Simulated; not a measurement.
# Density of states and valence spectrum of SnS

SnS in the orthorhombic space group Pnma, with a = 11.200 Å, b = 3.987 Å and c = 4.334 Å. An LDA calculation by the program (a plane-wave cutoff of 420 eV and 2 × 6 × 6 k-points); the density of states was taken on 4 × 10 × 10 k-points. Each shell's density of states is weighted with its atomic cross section and its angular factor (unpolarised light, analyser at 60°) and broadened (Gaussian of 0.6 eV, Lorentzian of 0.05 eV growing by 0.03 eV per eV of depth).

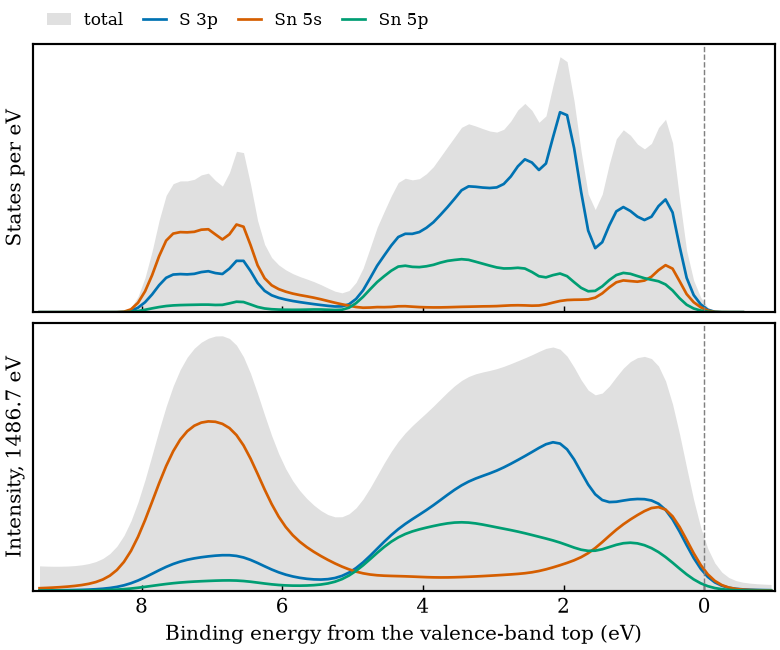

Of the filled states in the plot 57 % are S 3p, but they give 37 % of the intensity that these states yield at 1486.7 eV, since their cross section per electron is small. In the plot the spectrum peaks at 0.9 eV (a mix, S 3p first with 39 %), 2.2 eV (S 3p, 61 %) and 6.9 eV (Sn 5s, 65 %). Other strong lines lie outside the plot: S 3s at 12.3 eV and Sn 4d at 21.1 eV. Measured levels of such inner shells lie deeper. Spin–orbit coupling, left out here, splits the Sn 4d line.

The levels are Kohn–Sham ones, so measured peaks can lie elsewhere, and satellites and background are missing. The run has no spin–orbit coupling, which matters for Sn.

Run time: 72 s on 2 threads of Arm Neoverse V1, shared host (SCF, bands and DOS, LDA, SnS, 8 atoms, k-mesh 2×6×6, cutoff 420 eV, dense mesh 4×10×10).
